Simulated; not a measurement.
# Charge states of Ga_La in La₂O₃

Ga on a La site (Ga_La) in La₂O₃ (P3̄m1), in a supercell of 90 atoms. The total energies were computed with PBEsol. Formation energies are given with chemical potentials of the pure elements. For La that is the La-rich limit. Other conditions shift all charge states alike, by an amount that depends on the compounds of Ga too. Each straight piece belongs to one charge state, whose charge is the slope; dots mark the transition levels.

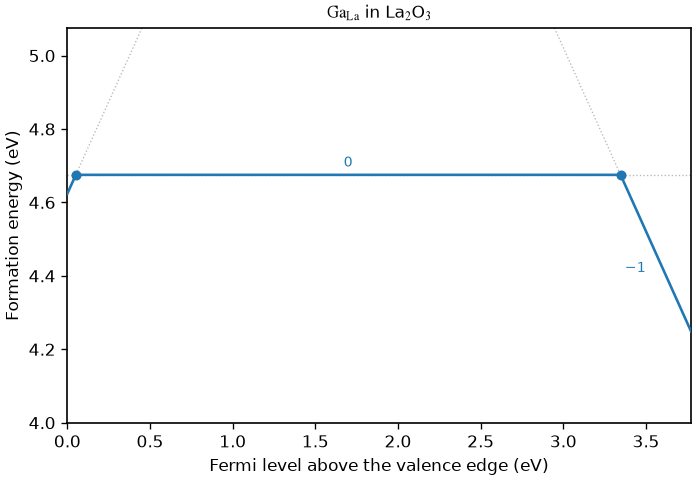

From the valence edge to the conduction edge the lowest charge state goes +1 → 0 → −1. The transition levels are ε(+1/0) = 0.05 eV and ε(0/−1) = 3.35 eV, counted from the valence edge. ε(+1/0) lies so close to a band edge that a cell of 90 atoms can't tell it from a shallow level.

| charge state | formation energy at the valence edge (eV) | at the conduction edge (eV) |
| --- | --- | --- |
| +1 | 4.62 | 8.40 |
| 0 | 4.68 | 4.68 |
| −1 | 8.02 | 4.25 |

Charge states from +1 to −1 were run. The corrections for finite cell size reach 0.24 eV. PBEsol gives a gap of 3.77 eV, probably less than the measured one, and it can misplace deep levels by an eV or more. Ga is taken from the pure element. If one of its compounds is more stable under these conditions, the defect costs more, by the same amount in every charge state.

Wall times in the study that this comes from, which may hold more runs than are used here, all on 4 threads of Arm Neoverse V1, shared host:

| run | level | formula | atoms | charge | k-mesh | cutoff | runs | wall time |
| --- | --- | --- | --- | --- | --- | --- | --- | --- |
| relaxation of atoms | PBEsol, spin-polarised | La35GaO54 | 90 | -1 | 1×1×1 | 420 eV | 1 | 13 min |
| relaxation of atoms | PBEsol | La35GaO54 | 90 | 0 | 1×1×1 | 420 eV | 1 | 7.1 min |
| relaxation of atoms | PBEsol, spin-polarised | La35GaO54 | 90 | +1 | 1×1×1 | 420 eV | 1 | 22 min |
| relaxation of atoms | PBEsol | La2O3 | 90 | 0 | 1×1×1 | 420 eV | 1 | 55 s |
| SCF and bands | PBEsol | La2O3 | 5 | 0 | 8×8×5 | 420 eV | 2 | 4.6 to 4.7 s each |
| SCF and fields at the nuclei, from a saved state | PBEsol, spin-polarised | La35GaO54 | 90 | -1 | 2×2×2 | 420 eV | 1 | 14 min |
| SCF, from a saved state | PBEsol | La35GaO54 | 90 | 0 | 2×2×2 | 420 eV | 3 | 5.6 to 6.8 min each |
| SCF and fields at the nuclei, from a saved state | PBEsol, spin-polarised | La35GaO54 | 90 | +1 | 2×2×2 | 420 eV | 1 | 16 min |
| SCF | PBEsol | La2O3 | 90 | 0 | 2×2×2 | 420 eV | 1 | 2.2 min |
| place-levels (post-processing) | PBEsol | La35GaO54 | 90 | 0 | – | – | 1 | 0.43 s |

Each time is that of one step. Some steps read the files of earlier runs, which need not all be listed here.
